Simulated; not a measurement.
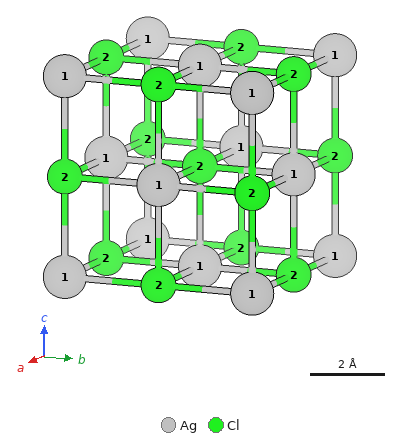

The input geometry (ball-and-stick view of the cell 4 times as large as that of the calculation, set on its symmetry axes, seen slightly off an axis; atoms are numbered from 1 in the order of the input). Near neighbours in the crystal (not all of them lie inside the picture): Ag has 6 Cl at 2.77 Å; Cl has 6 Ag at 2.77 Å.

**AgCl: single-point calculation**

The run: single-point calculation of AgCl (Fm-3m, 2 atoms in the cell). Method and program: DFT, PBE, plane waves, norm-conserving potentials, no spin polarisation.

The structure derives from an entry of the Crystallography Open Database. The geometry comes from this level: r2SCAN. It belongs to a series of runs on one base structure; here: hamiltonian.pseudopotentials = nc. Figures and captions count atoms from 1; the log counts them from 0 in places.

### Input
```yaml
crystal:
  lattice:
    - [0.0, 2.7731725651, 2.7731725651]
    - [2.7731725651, 0.0, 2.7731725651]
    - [2.7731725651, 2.7731725651, 0.0]
  atoms:
    - { symbol: Ag, position: [0.0, 0.0, 0.0] }
    - { symbol: Cl, position: [0.5, 0.5, 0.5] }
kpoints:
  mp_grid: { grid: [6, 6, 6] }
hamiltonian:
  xc: pbe
  pseudopotentials: { kind: nc }
scf:
  occupations: { method: fixed }
  n_extra_bands: 4
output:
  forces: true
  stress: true
  eigenvalues: true
```

Hardware: 4 threads of AMD EPYC (Zen 3), 64 GiB of memory available, shared host.

Run as:
```bash
dft run input.yaml --threads 4 --pin off --max-ram 3686MiB --backend cpu --events-out ev --progress --plain --runs-dir out
```

### The program's output
```
scf.n_extra_bands = 4 over 13 filled bands (N_el = 26.0): the run solves 17 bands
Engine: dft, x86_64-unknown-linux-gnu
Pseudopotentials: kind: nc
Pseudopotential: Ag, nc, valence charge 19, recommended cutoff 960 eV (normal), Ag.nc.paw
Pseudopotential: Cl, nc, valence charge 7, recommended cutoff 789.130201 eV (normal), Cl.nc.paw (PseudoDojo's, or run here from an input of PseudoDojo's: the run reads no file of this project's for it)
Functional definition: PBE
  parameter kappa = 0.804
  parameter beta = 0.06672455060314922
  exchange = pbe_x(kappa = kappa, mu = beta*pi^2/3)
  correlation = pbe_c(beta = beta)
Crystal: 2 atoms, lattice volume = 42.654 Å³
Basis set: ecut = 960 eV, 2891 PW (Γ), exchange–correlation on 80×80×80 points (8 copies of the dense FFT grid, shifted against one another)
Bands: 17, of which v1, the nominal top of the filled ones, is band 13 counted from 1 (12 counted from 0)
Symmetry: 48 space group operations
Space group: Fm-3m (ITA 225), of the structure as read, at distance tolerance 3.5e-5 Å
k-points: 16 of 216
Non-local potential: Ag, projectors of the file, l = 0: 2, l = 1: 2, l = 2: 2, l = 3: 1
Non-local potential: Cl, projectors of the file, l = 0: 2, l = 1: 2, l = 2: 2
Initial density: superposition of atomic densities (chi_scale 0.1, normalization cell, long waves kept (reshape's long-wave potential 0.00 eV rms))
Initial wavefunctions: pseudopotential atomic-orbital guess
Functional: x = pbe(κ = 0.804, μ = 0.2195149727645171), c = pbe(β = 0.06672455060314922)
SCF iter   1: F=—  HF=-4662.749500 eV  |F-HF|=—  |Δ(HF+E_count)|=         —  Δρ=6.60e-2  dr2=2.07e0  ethr=3.10e-3  ⟨swp⟩=5.2  Hψ=1244  notcnv=0  defer=24
preconditioner: auto → none  [insulator: Δε(μ)=1.079 eV  Ē_g=11.553 eV  n_scr=14 (ndim 8)  ℏωp=24.1 eV  f_vac=0.012  ε∞_Penn≈5.4]
SCF iter   2: F=—  HF=-4662.197049 eV  |F-HF|=—  |Δ(HF+E_count)|=   5.52e-1  Δρ=3.19e-2  dr2=4.09e-1  ethr=3.10e-3  ⟨swp⟩=3.0  Hψ=720  notcnv=0  defer=10
SCF iter   3: F=—  HF=-4662.072995 eV  |F-HF|=—  |Δ(HF+E_count)|=   1.24e-1  Δρ=5.27e-3  dr2=5.43e-3  ethr=1.57e-3  ⟨swp⟩=3.2  Hψ=578  notcnv=0  defer=30
SCF iter   4: F=—  HF=-4662.073720 eV  |F-HF|=—  |Δ(HF+E_count)|=   7.25e-4  Δρ=2.49e-3  dr2=2.24e-3  ethr=2.09e-5  ⟨swp⟩=2.0  Hψ=506  notcnv=0  defer=30
SCF iter   5: F=—  HF=-4662.073047 eV  |F-HF|=—  |Δ(HF+E_count)|=   6.73e-4  Δρ=7.71e-4  dr2=2.09e-4  ethr=8.60e-6  ⟨swp⟩=2.4  Hψ=437  notcnv=0  defer=30
SCF iter   6: F=—  HF=-4662.072978 eV  |F-HF|=—  |Δ(HF+E_count)|=   6.85e-5  Δρ=1.18e-4  dr2=5.28e-6  ethr=8.05e-7  ⟨swp⟩=2.1  Hψ=398  notcnv=0  defer=28
SCF iter   7: F=—  HF=-4662.072984 eV  |F-HF|=—  |Δ(HF+E_count)|=   5.54e-6  Δρ=9.66e-6  dr2=3.31e-8  ethr=3.85e-10  ⟨swp⟩=7.0  Hψ=1832  notcnv=0
SCF iter   8: F=-4662.072984 eV  HF=-4662.072984 eV  |F-HF|=1.71e-10  |Δ(HF+E_count)|=   2.03e-8  Δρ=1.09e-6  dr2=2.89e-10  ethr=1.27e-10  ⟨swp⟩=3.1  Hψ=1149  notcnv=0
SCF 1 converged in 8 iterations: F = -4662.072984 eV  dr2 = 2.89e-10
```

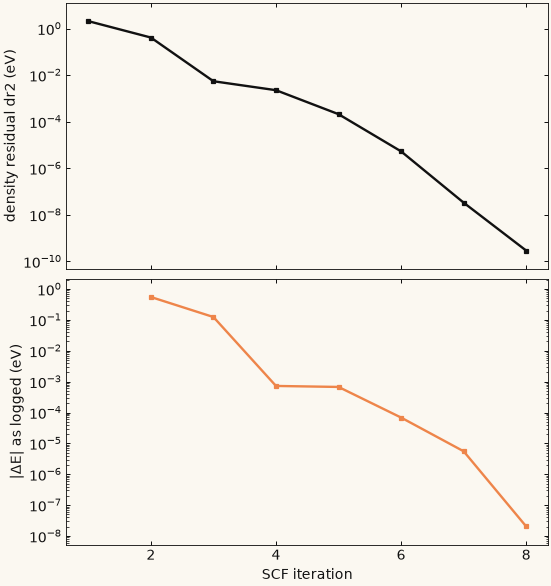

Convergence of the self-consistent field: density residual dr2 and size of the energy change against the SCF iteration. The residual falls at every step.

```
SCF converged after 8 iterations
Free energy (F): -4662.072984 eV
Harris-Foulkes:  -4662.072984 eV  (|F-HF|=1.71e-10)
Internal energy: -4662.072984 eV  (E = F + TS)
E sigma→0 (E₀):  -4662.072984 eV
Fermi energy:    8.149455 eV
--- Per-component energies (eV) ---
  E_band       = -357.215302
  E_kinetic    = 1576.200079
  E_local      = -4072.960227  (includes V_loc(G=0)·N_el)
  E_nonlocal   = 35.287267
  E_hartree    = 1369.832998
  E_xc         = -753.950481
  E_vxc        = -635.407972  (∫ρ·V_xc dr)
  E_ewald      = -2816.482621
  E_smearing   = -0.000000  (= −TS)
  E_closure    = 0.000000  (closes the sum)
  Σ components = -4662.072984   (vs F -4662.072984, Δ=0.00e0)
--- Forces (eV/Å), atoms counted from 1 ---
  atom   1  Ag    -0.00000000     0.00000000     0.00000000
  atom   2  Cl     0.00000000    -0.00000000    -0.00000000
  max |Σ_I F_I| component: 3.29e-30 eV/Å
--- Stress (GPa, compression-positive) ---
        1.597851       0.000000      -0.000000
        0.000000       1.597851       0.000000
       -0.000000       0.000000       1.597851
  P = ⅓ Tr σ = 1.5979 GPa (15.979 kbar)
--- Band table (eV; the first three rows and the last of 16) ---
  k-point 0: bands = ["-81.5554", "-45.0808", "-45.0808", "-45.0808", "-6.9953", "5.7079", "5.7079", "5.7079", "5.7497", "5.7497", "5.8317", "5.8317", "5.8317", "9.0632", "18.8500", "18.8500", "18.8500"]
  k-point 1: bands = ["-81.5554", "-45.0815", "-45.0809", "-45.0809", "-6.8918", "4.6563", "4.8487", "4.8487", "5.7986", "5.7986", "6.0420", "6.8531", "6.8531", "10.1995", "16.9866", "18.1825", "18.1825"]
  k-point 2: bands = ["-81.5553", "-45.0829", "-45.0811", "-45.0811", "-6.6713", "3.4124", "4.2174", "4.2174", "5.9796", "5.9796", "6.2585", "7.7649", "7.7649", "11.8444", "15.1616", "16.4799", "16.4799"]
  k-point 15: bands = ["-81.5553", "-45.0831", "-45.0823", "-45.0819", "-6.5132", "3.9749", "4.1466", "4.4480", "5.9768", "6.1864", "6.1930", "6.2172", "6.8439", "11.7193", "15.9244", "16.3100", "17.0622"]
```

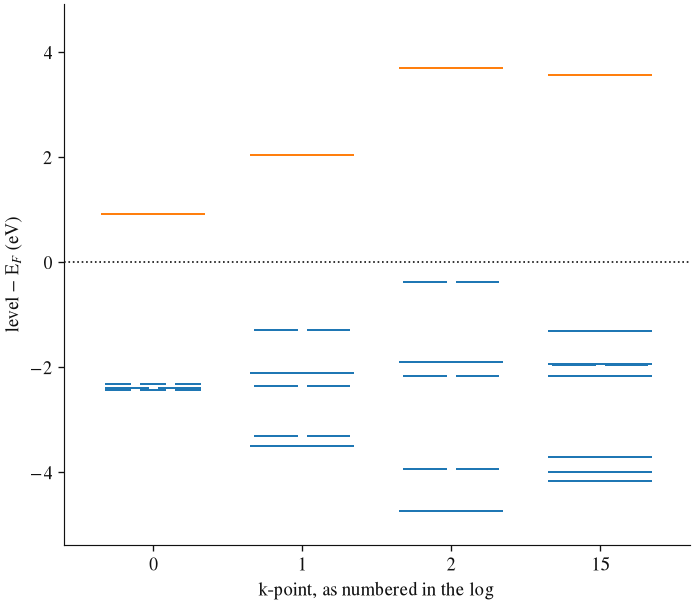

Kohn–Sham levels near the Fermi level (dotted) at the few k-points that the log prints; levels within 0.02 eV of each other stand side by side. Among these points the highest filled and lowest empty levels are 1.30 eV apart; the gap on the full mesh, 0.91 eV, has an edge at a point that isn't printed.

### Summary

| quantity | value |
| --- | --- |
| outcome | converged |
| space group (tolerance 0.01 Å) | Fm-3m (225) |
| electrons treated | 26 |
| free energy | −4662.0730 eV |
| Fermi energy | 8.149 eV |
| gap on the k-point mesh | 0.91 eV |
| pressure | 1.60 GPa |
| largest force (length of the vector) | under 0.001 eV/Å |
| wall time | 0.94 s (CPU time 2.8 s) |
| peak memory | 0.46 GiB |

### Notes

Settings chosen away from the usual ones: hamiltonian.pseudopotentials = nc.
